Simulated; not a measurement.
**NbPO5 (P4/nmm):H_i (+1), local modes and isotope shifts**

Aim: the vibrational modes that H_i brings to NbPO5 (P4/nmm) at charge +1. Model: a cell of 56 host atoms with 1 H put in, relaxed beforehand.

Main program and level: unnamed code; plane-wave PAW DFT, PBEsol; finite-displacement force constants among the atoms nearest to a defect, the others at rest.

## (1) The structure

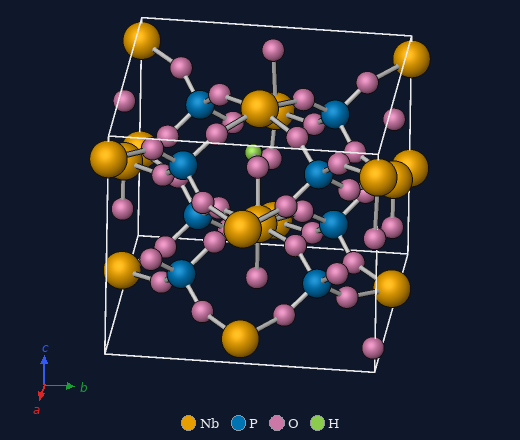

The cell as given, slightly off an axis (niobium orange, phosphorus blue, oxygen pink, hydrogen green). Bonds to atoms that aren't drawn are left out. Some periodic images of atoms are drawn too.

The cell holds 57 atoms: 8 Nb, 8 P, 40 O and 1 H. Cell: a = 9.119 Å, b = 9.119 Å, c = 8.146 Å, α = 90.0°, β = 90.0°, γ = 90.0°. It derives from NbPO5 (space group P4/nmm). Nearest the centre at fractional (0.250, 0.250, 0.494): O41 at 0.93 Å, Nb3 at 1.05 Å, H57 at 1.68 Å, O19 at 2.27 Å, O11 at 2.28 Å, O9 at 2.28 Å, O17 at 2.28 Å, O13 at 3.12 Å. The cell carries charge +1.

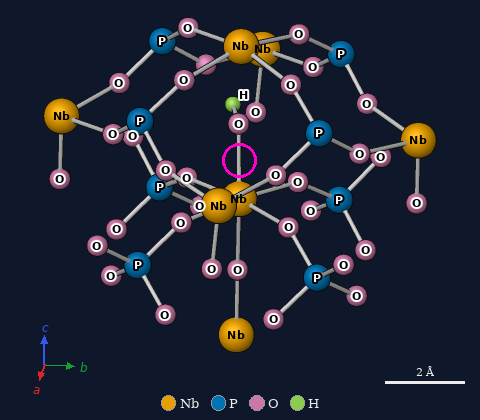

The atoms within 5 Å of the centre. A ring marks the centre wherever it is empty.

The cell's shortest repeat is 8.1 Å.

## (2) Vibrational modes, charge +1

Displacing only the atoms next to the defect is far cheaper than the whole cell and serves for modes that stay there; each atom costs up to six self-consistent solves.

The 7 atoms nearest to the defect's light atom are displaced in turn, the others stay at rest.

Contents of phon.qp1/input.yaml:

```yaml
crystal:
  lattice:
    - [6.44834444, 6.44834444, 0.0]
    - [-6.44834444, 6.44834444, 0.0]
    - [0.0, 0.0, 8.14607825]
  atoms:
    - { symbol: Nb, position: [0.25091271989, 0.75072449759, 0.10714056993] }
    - { symbol: Nb, position: [0.75224298289, 0.25086479139, 0.10716379246] }
    - { symbol: Nb, position: [0.2566824438, 0.25208740839, 0.36506606005] }
    - { symbol: Nb, position: [0.75488952531, 0.75223525037, 0.39009949468] }
    - { symbol: P, position: [0.00188509837, -0.00082454406, 0.24530083331] }
    - { symbol: P, position: [0.50531586152, 0.50254959828, 0.24772585036] }
    - { symbol: P, position: [0.00178655585, 0.50295672939, 0.24448609964] }
    - { symbol: P, position: [0.50388573467, 0.00010089008, 0.24818842679] }
    - { symbol: O, position: [0.3991470418, 0.40819044636, 0.3563699534] }
    - { symbol: O, position: [0.89919607924, 0.91108463504, 0.35860778069] }
    - { symbol: O, position: [0.11252841, 0.08866062118, 0.34656621104] }
    - { symbol: O, position: [0.60999058085, 0.5888706973, 0.35659275044] }
    - { symbol: O, position: [0.24265915907, 0.24947091565, 0.11152556074] }
    - { symbol: O, position: [0.74539028129, 0.74214291185, 0.1029632153] }
    - { symbol: O, position: [0.26010449872, 0.74964571606, 0.39337161306] }
    - { symbol: O, position: [0.76377806709, 0.23805175343, 0.39627600366] }
    - { symbol: O, position: [0.0956853302, 0.39712754815, 0.34795307703] }
    - { symbol: O, position: [0.59427569997, 0.89662707972, 0.35604308826] }
    - { symbol: O, position: [0.41502782683, 0.10977664613, 0.35680485385] }
    - { symbol: O, position: [0.91545095149, 0.60813346141, 0.35516495659] }
    - { symbol: O, position: [0.0883297789, 0.8909099911, 0.13729130874] }
    - { symbol: O, position: [0.59066708282, 0.39310481011, 0.14049653276] }
    - { symbol: O, position: [0.39395529973, 0.91372306222, 0.14468291074] }
    - { symbol: O, position: [0.89421872868, 0.41188254607, 0.14118116198] }
    - { symbol: O, position: [0.10604458847, 0.59108202658, 0.13380280897] }
    - { symbol: O, position: [0.60563659425, 0.09185212892, 0.13920421921] }
    - { symbol: O, position: [0.41111560077, 0.60367569357, 0.14228691374] }
    - { symbol: O, position: [0.91118297828, 0.10368692729, 0.13926195153] }
    - { symbol: Nb, position: [0.25272633176, 0.75069266017, 0.60799078436] }
    - { symbol: Nb, position: [0.75223459653, 0.25257047047, 0.61012484089] }
    - { symbol: Nb, position: [0.25206269369, 0.2502110887, 0.89081862452] }
    - { symbol: Nb, position: [0.75045541243, 0.75114973973, 0.88877038156] }
    - { symbol: P, position: [0.00438727046, 0.00047965039, 0.75348796303] }
    - { symbol: P, position: [0.50206985338, 0.50144597602, 0.74652816307] }
    - { symbol: P, position: [0.00272519575, 0.5016672098, 0.75016942019] }
    - { symbol: P, position: [0.50323322134, -0.00029581625, 0.74715960251] }
    - { symbol: O, position: [0.39257229599, 0.40753192099, 0.84806629708] }
    - { symbol: O, position: [0.89075352824, 0.91508823958, 0.85361179277] }
    - { symbol: O, position: [0.11222531128, 0.08531750184, 0.86542111631] }
    - { symbol: O, position: [0.60564625814, 0.58707359469, 0.85841207987] }
    - { symbol: O, position: [0.20461702801, 0.24106871037, 0.59614473258] }
    - { symbol: O, position: [0.74439840774, 0.74097672515, 0.60410371755] }
    - { symbol: O, position: [0.26887256043, 0.75060253933, 0.89342374642] }
    - { symbol: O, position: [0.7626681211, 0.23984074753, 0.89273108362] }
    - { symbol: O, position: [0.09132643935, 0.39290793332, 0.85761773272] }
    - { symbol: O, position: [0.58805122769, 0.89475447301, 0.85958220496] }
    - { symbol: O, position: [0.41116156134, 0.11077719142, 0.84845835069] }
    - { symbol: O, position: [0.91303113535, 0.60769990219, 0.85648958297] }
    - { symbol: O, position: [0.09282990624, 0.89255796377, 0.64753497965] }
    - { symbol: O, position: [0.59183902828, 0.39331047161, 0.64045589421] }
    - { symbol: O, position: [0.39804133422, 0.91295034326, 0.63750682257] }
    - { symbol: O, position: [0.89805628999, 0.41208084619, 0.6411641073] }
    - { symbol: O, position: [0.11058794669, 0.58925226625, 0.64385361992] }
    - { symbol: O, position: [0.61392803218, 0.0876862576, 0.64368625969] }
    - { symbol: O, position: [0.41400231251, 0.60504463043, 0.63699905799] }
    - { symbol: O, position: [0.9305982304, 0.115217728, 0.64188955972] }
    - { symbol: H, position: [0.09891002525, 0.21171646978, 0.60393488558] }
  host:
    repeats: [1, 1, 2]
    atoms:
      - { symbol: Nb, position: [0.25, 0.75, 0.22141388] }
      - { symbol: Nb, position: [0.75, 0.25, 0.22141388] }
      # ... 26 more atoms of the perfect host
total_charge: 1
basis:
  ecutwfc: 340
  xc_grid: 2
hamiltonian:
  xc: pbesol
kpoints:
  mp_grid: { grid: [1, 1, 1] }
scf:
  occupations: { method: fermi_dirac, width: 0.01 }
  max_iter: 60
output: {}
checkpoint:
  read: "../qp1.relax_smeared.run"
  write: "../phon.qp1.run"
  compress: false
  write_wavefunctions: false
  write_every: 100000
phonons:
  supercell: [1, 1, 1]
  displaced_sites: [2, 10, 32, 38, 40, 55, 56]
```

On the command line:

```
$ dft run input.yaml --threads 4 --pin off --max-ram 7536MiB --backend cpu --events-out ev --progress --plain --runs-dir out
```

Numbers of over 12 decimals in the logs are rounded to 6 here.

Output:

```text
[... repeated set-up lines and file paths are left out, and long positions are rounded to six places ...]
Warning: basis.ecutwfc = 340 eV is below the records' recommended 420 eV, and the density's cutoff is lower with it unless basis.ecutrho_ratio is high enough to keep the records' density cutoff: compare with a run at a higher cutoff
Engine: dft, aarch64-unknown-linux-gnu
Pseudopotentials: kind: paw
Pseudopotential: Nb, paw, valence charge 13, recommended cutoff 420 eV (normal), Nb.paw
Pseudopotential: P, paw, valence charge 5, recommended cutoff 420 eV (normal), P.paw
Pseudopotential: O, paw, valence charge 6, recommended cutoff 420 eV (normal), O.paw
Pseudopotential: H, paw, valence charge 1, recommended cutoff 420 eV (normal), H.paw
Functional definition: PBEsol
  exchange = pbesol_x
  correlation = pbesol_c
Crystal: 57 atoms, lattice volume = 677.447 Å³
Basis set: ecut = 340 eV, 9617 PW (Γ), exchange–correlation on 120×120×100 points (8 copies of the dense FFT grid, shifted against one another)
Bands: 249, of which v1, the nominal top of the filled ones, is band 192 counted from 1 (191 counted from 0)
Symmetry: 1 space group operations
k-points: 1
Non-local potential: Nb, projectors of the file, l = 0: 3, l = 1: 2, l = 2: 2, l = 3: 1
Non-local potential: P, projectors of the file, l = 0: 2, l = 1: 2, l = 2: 2
Non-local potential: O, projectors of the file, l = 0: 2, l = 1: 2, l = 2: 1
Non-local potential: H, projectors of the file, l = 0: 2, l = 1: 1
PAW form: soft (Blöchl's): semilocal exchange-correlation on the pseudo side does not see the compensation charge
PAW frozen core: Nb, regenerated for the run's functional, and the local potential with it (the file was generated under x = pbe(κ = 0.804, μ = 0.219515), c = pbe(β = 0.066725))
PAW frozen core: P, regenerated for the run's functional, and the local potential with it (the file was generated under x = pbe(κ = 0.804, μ = 0.219515), c = pbe(β = 0.066725))
PAW frozen core: O, regenerated for the run's functional, and the local potential with it (the file was generated under x = pbe(κ = 0.804, μ = 0.219515), c = pbe(β = 0.066725))
PAW one-centre angular grid: Nb, 590 points (default); XC on 64 Gauss nodes
PAW one-centre angular grid: P, 110 points (default); XC on 64 Gauss nodes
PAW one-centre angular grid: O, 110 points (default); XC on 64 Gauss nodes
PAW one-centre angular grid: H, 110 points (default); XC on 64 Gauss nodes
Initial density: read from a saved state, or passed on in memory by an earlier SCF of this step, an earlier step, the calling program or the single point that the run made first
Stability of the state it starts from, as read at its close in the unpolarized treatment: not read negative (Ritz values of 1 − χ₀K, real part plus size of imaginary part, from 1.1 to 1.2, by its mixing steps under no symmetry)
Initial wavefunctions: those read from a saved state, or passed on in memory by an earlier step or the calling program
Functional: x = pbesol(κ = 0.804, μ = 0.123457), c = pbesol(β = 0.046)
iter 1 solved again at ethr=2.11e-11 eV; its pass at ethr=3.10e-3 eV (dr2=8.09e-8 eV) is discarded
SCF iter   1: F=—  HF=-64373.750621 eV  |F-HF|=—  |Δ(HF+E_count)|=         —  Δρ=3.34e-6  dr2=8.14e-8  ethr=2.11e-11  ⟨swp⟩=2.0  Hψ=699  notcnv=0
preconditioner: auto → Resta (q_TF=auto, 2.482 Å⁻¹)  ε∞=4.5  [insulator: Δε(μ)=3.055 eV  Ē_g=13.553 eV  σ=0.010 eV  W_gap=1.00  n_scr=162 (ndim 8)  ℏωp=25.5 eV  f_vac=0.069  D(μ)=0.00/eV (n_scr^D=0)  ε∞_Penn≈4.5]
SCF iter   2: F=—  HF=-64373.750621 eV  |F-HF|=—  |Δ(HF+E_count)|=   2.14e-9  Δρ=1.88e-6  dr2=2.87e-8  ethr=2.11e-11  ⟨swp⟩=2.0  Hψ=374  notcnv=0
SCF iter   3: F=—  HF=-64373.750621 eV  |F-HF|=—  |Δ(HF+E_count)|=  5.09e-10  Δρ=8.73e-7  dr2=7.82e-9  ethr=7.48e-12  ⟨swp⟩=2.0  Hψ=374  notcnv=0
[...]
SCF 8 converged in 11 iterations: F = -64373.750590 eV  dr2 = 2.67e-12
[...]
SCF 9 converged in 10 iterations: F = -64373.750589 eV  dr2 = 2.21e-13
[...]
SCF 10 converged in 11 iterations: F = -64373.750548 eV  dr2 = 3.98e-12
[...]
SCF 11 converged in 8 iterations: F = -64373.750534 eV  dr2 = 3.11e-12
[...]
SCF 12 converged in 10 iterations: F = -64373.750610 eV  dr2 = 3.46e-12
[...]
SCF 13 converged in 10 iterations: F = -64373.750605 eV  dr2 = 1.57e-13
[...]
SCF 14 converged in 11 iterations: F = -64373.750600 eV  dr2 = 2.39e-12
[...]
SCF 39 converged in 8 iterations: F = -64373.750514 eV  dr2 = 2.11e-12
[...]
SCF 40 converged in 11 iterations: F = -64373.750591 eV  dr2 = 2.50e-12
[...]
SCF 41 converged in 9 iterations: F = -64373.750605 eV  dr2 = 4.98e-12
[...]
SCF 42 converged in 11 iterations: F = -64373.750562 eV  dr2 = 4.32e-12
[...]
SCF 43 converged in 8 iterations: F = -64373.750562 eV  dr2 = 5.02e-12
SCF converged after 6 iterations
Free energy (F): -64373.750621 eV
Harris-Foulkes:  -64373.750621 eV  (|F-HF|=2.18e-11)
Internal energy: -64373.750621 eV  (E = F + TS)
E sigma→0 (E₀):  -64373.750621 eV
Fermi energy:    7.140552 eV
--- Per-component energies (eV) ---
  E_band       = -2429.821439
  E_kinetic    = 10863.922553
  E_local      = -25736.007463  (includes V_loc(G=0)·N_el)
  E_nonlocal   = 3061.742209
  E_hartree    = 8836.038165
  E_xc         = -4813.557460
  E_vxc        = -5943.470986  (∫ρ·V_xc dr)
  E_paw        = -34657.395387  (= ΣΔE_a)
  E_vpaw       = -2348.241993  (= ΣTr[D̂ρ^β])
  E_aug_tail   = 0.157955  (compensation charges beyond the density's cutoff)
  E_ewald      = -21931.941149
  E_core_change = 3.289956  (= ΣΔE_core)
  E_smearing   = -0.000000  (= −TS)
  E_closure    = 0.000000  (closes the sum)
  E_deformation_potential = 14.318199  (in the stress; not in F)
  Σ components = -64373.750621   (vs F -64373.750621, Δ=0.00e0)
--- Forces (eV/Å), atoms counted from 1 ---
  atom   1  Nb     0.00089168    -0.00089655    -0.00077317
  atom   2  Nb     0.00028824    -0.00013615     0.00012519
  atom   3  Nb     0.00383279    -0.00276229     0.00298567
  [... 5 atoms left out ...]
  atom   9  O      0.00015254     0.00107952    -0.00112735
  [... 1 atom left out ...]
  atom  11  O      0.00031730     0.00014991     0.00084192
  [... 1 atom left out ...]
  atom  13  O     -0.00109207     0.00140168    -0.00251747
  [... 3 atoms left out ...]
  atom  17  O     -0.00349200     0.00030665    -0.00118495
  [... 1 atom left out ...]
  atom  19  O     -0.00260991     0.00095160     0.00244348
  [... 11 atoms left out ...]
  atom  31  Nb     0.00159120    -0.00130354     0.00270855
  [... 9 atoms left out ...]
  atom  41  O     -0.00093440    -0.00143734    -0.00378727
  [... 14 atoms left out ...]
  atom  56  O     -0.00171944    -0.00283622    -0.00008235
  atom  57  H      0.00019449     0.00298517     0.00100599
  max |Σ_I F_I| component: 9.13e-6 eV/Å
--- Band table (eV) ---
  k-point 0: bands = ["-49.5868", "-49.3958", "-48.9043", "-48.8861", [... 241 left out ...] "15.7645", "15.8026", "15.8143", "15.8366"]
--- Phonons: 42 displaced members + reference (amplitude 0.0025 Å, Σ member SCF iterations 417) ---
  symmetry images taken by strict's conditions (phonons.symmetry_images: auto; settled by no image being taken that strict refuses)
  force constants formed among 7 of 57 sites (Nb 2, O 10, P 32, O 38, O 40, O 55, H 56); the other 50 at rest. The modes move the named sites alone.
  the frequencies, the zero-point energy and the sums are of the block with the acoustic sum rule laid on its rows. Row sums over every site: 4.6e-4 eV/Å² at the most
  transpose residual: 5.2e-4 eV/Å²
  largest component of a force at the reference: 7.5e-3 eV/Å on a named site, 7.8e-3 eV/Å on a site at rest
  frequencies among the named sites at Γ of the cell (cm⁻¹): 186.44 213.12 226.14 271.11 286.29 302.80 323.60 337.78 346.71 382.79 397.55 502.56 582.37 607.58 684.63 751.81 915.17 983.42 1024.16 1061.82 3121.13
  unstable modes among the named sites: 0
  frequencies as built, with no sum rule (cm⁻¹): 186.44 213.12 226.13 271.11 286.29 302.80 323.60 337.78 346.71 382.79 397.55 502.55 582.37 607.57 684.62 751.81 915.17 983.42 1024.16 1061.84 3121.13
  zero-point energy: 0.837449 eV/cell   skipped modes (ω ≤ 0): 0
  not written: the harmonic force-constant file, the file of eigenvectors (these modes' are written with the force constants), the density of states and the dispersion, which are of every site
```

It took 2.4 min on 4 threads of Arm Neoverse V2, shared host; peak memory 0.73 GiB.

Frequencies (cm⁻¹): 186, 213, 226, 271, 286, 303, 324, 338, 347, 383, 398, 503, 582, 608, 685, 752, 915, 983, 1024, 1062, 3121.

The highest modes, neighbours within 0.3 cm⁻¹ together, with the atoms that hold the largest share of the mass-weighted motion:

```
mode (cm⁻¹)  modes  mostly on  share
       3121      1        H57   0.94
       1062      1        H57   0.92
       1024      1        O56   0.57
        983      1        O39   0.57
        915      1        O11   0.97
        752      1        P33   0.59
        685      1        P33   0.50
        608      1        P33   0.45
        582      1        O41   0.60
        503      1  3 O atoms   0.60
        398      1  3 O atoms   0.91
        383      1  4 O atoms   0.91
```

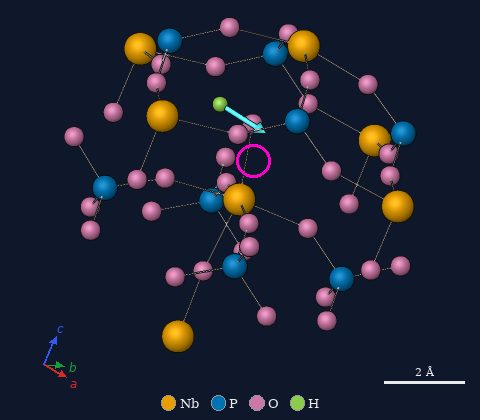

Displacements in the mode at 3121 cm⁻¹; arrows are exaggerated. A ring marks the centre wherever it is empty.

The same force constants with one atom's mass changed (harmonic; one of equivalent atoms and modes; a selection: the three modes with most weight on each atom were tried, and rows pass where the shift fits the atom's share). 0.113 u is the muon, whose zero-point motion makes the harmonic value poor.

```
atom  mass (u)  new mass (u)  mode (cm⁻¹)  with the new mass (cm⁻¹)  old over new
 H57     1.008         0.113         3121                      9052         0.345
 H57     1.008         0.113         1062                      3115         0.341
 H57     1.008         2.014         3121                      2275         1.372
 H57     1.008         2.014         1062                       769         1.380
 H57     1.008         3.016         3121                      1914         1.631
 H57     1.008         3.016         1062                       662         1.604
 O56    15.999        17.999         1024                       998         1.026
 O41    15.999        17.999          582                       560         1.041
 O41    15.999        17.999          271                       261         1.039
 O41    15.999        17.999          226                       219         1.031
 O56    15.999        17.999          186                       183         1.020
```

## (3) What came out

```json
{
 "atoms displaced": "7",
 "highest modes": "3121, 1062, 1024, 983 cm⁻¹",
 "highest mode lies on": "H57, share 0.94"
}
```

What this shows: The highest mode among the displaced atoms lies at 3121 cm⁻¹, with a share of 0.94 on H57. More than 3 % above the host's highest zone-centre mode (1203 cm⁻¹, from a linear-response run of the host's unit cell, which may be at another functional or a lower cutoff, so it is good to some per cent) lie 3121 cm⁻¹ (H57). A mode above the host's spectrum can't spread into the crystal, and holding atoms can only lower the highest mode, so that one is local unless the host has higher modes off the zone centre. In the relaxed cell the nearest neighbours of H57 are O41 at 1.00 Å, O56 at 1.80 Å and O11 at 2.38 Å. Deuterium moves the 3121 cm⁻¹ mode to 2275 cm⁻¹, a ratio of 1.372 against √2 = 1.414 for a hydrogen on a fixed wall. These values are harmonic: anharmonicity lowers a free stretch of hydrogen by some per cent, and for hydrogen in a short hydrogen bond or a bridge it is much larger. Limits: harmonic modes at zero temperature, the far atoms held, one cell of 57 atoms sampled at the zone centre, and PBEsol's own bond lengths, which move frequencies by a few per cent.

[Logs are printed without paths, hosts, clocks, repeated set-up lines and the standing remarks that a program may print on its own settings, such as how far it seeks lower states.]

[Hosts, paths, dates, database ids (printed as entryN), source tags and the programs' standing remarks are cut or masked in the printed files.]

[For some hosts the program warned that the k-mesh of the response run may be too coarse for force constants and the static dielectric constant; such warnings are not shown here.]
